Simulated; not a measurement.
**BaMn2Sb2: density, localisation and related maps**

```
CELL_PARAMETERS angstrom
4.58992 0.00000 0.00000
0.00000 4.58992 0.00000
0.00000 0.00000 13.11416
ATOMIC_POSITIONS crystal
Ba 0.00000 0.00000 0.00000
Ba 0.50000 0.50000 0.50000
Sb 0.00000 0.00000 0.36377
Sb 0.50000 0.50000 0.86377
Sb 0.00000 0.00000 0.63623
Sb 0.50000 0.50000 0.13623
Mn 0.50000 0.00000 0.25000
Mn 0.00000 0.50000 0.75000
Mn 0.00000 0.50000 0.25000
Mn 0.50000 0.00000 0.75000
```

Space group I4/mmm; a structure from a database of computed crystals, not necessarily the ambient phase; computed pressure about −3 GPa in this cell; the SCF solution may not be the lowest one; the program warned that another magnetic order may lie lower; spin-polarised.

The calculation used Kohn-Sham DFT of a periodic cell, PBE with D4, built-in PAW.

Core electrons are frozen (PAW), and the valence fields are smoothed inside the atomic spheres.

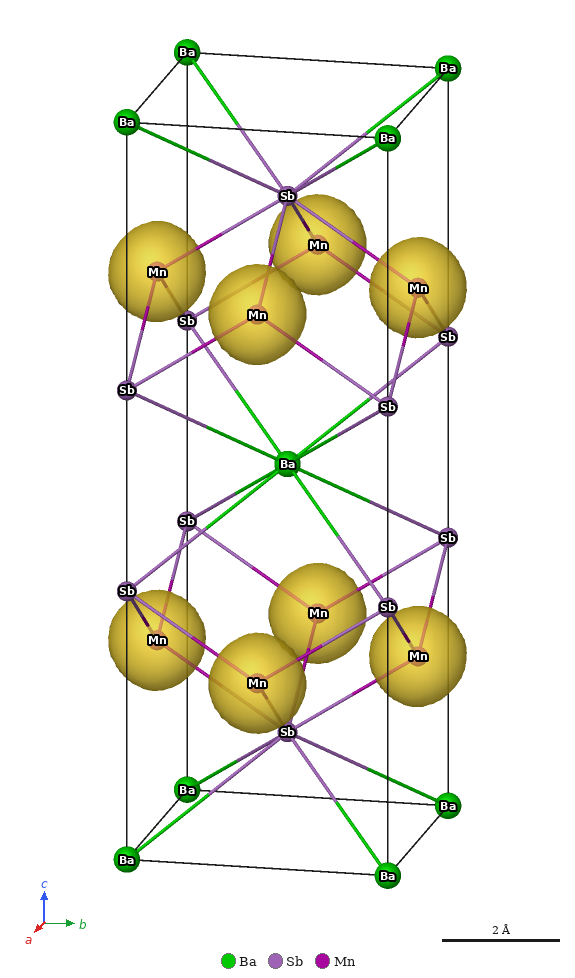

Figure 1. Isosurface of the spin density (up minus down) at +0.3 e/Å³ (yellow), seen slightly off an axis. Sticks mark near contacts.

Where is the spin, and how is it ordered?

Answer. The spin density sits on Mn: +3.7 μB (×4) in one cell of 10 atoms, with smaller moments on Ba (up to +0.06 μB) and Sb (up to −0.05 μB): parallel moments (a ferromagnetic arrangement) in this solution. The cell of the calculation (5 atoms) carries 8.0 μB of net spin moment.

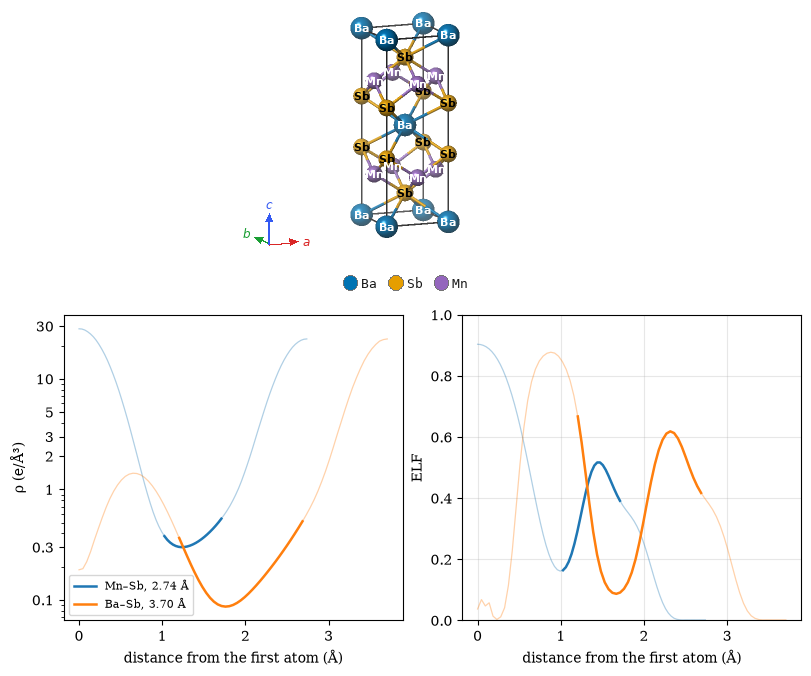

Figure 2. Valence pseudo-density and electron localisation function along straight lines between neighbouring atoms. Thin, pale parts lie inside the atomic spheres. The structure is drawn too.

Compare the contacts.

Answer. Mn–Sb (2.74 Å): the density is about 0.32 e/Å³ at the midpoint; the ELF reaches about 0.50 near the midpoint.
Ba–Sb (3.70 Å): ρ at the midpoint is about 0.09 e/Å³; the ELF peaks at about 0.60 in the valence shell of Sb, 1.4 Å from its nucleus, and drops to about 0.10 between the two atoms.

Cost: the PBE+D4 single point behind this (5 atoms in its input) took 35 s (wall time) on 2 threads of AMD EPYC 7B13 (Zen 3), with a peak memory of 0.96 GiB. The command was `dft run input.yaml --threads 2 --pin off --max-ram 5120MiB --backend cpu --events-out ev --progress --plain --runs-dir out`. The host was shared, so the time is rough. The program was a development build.
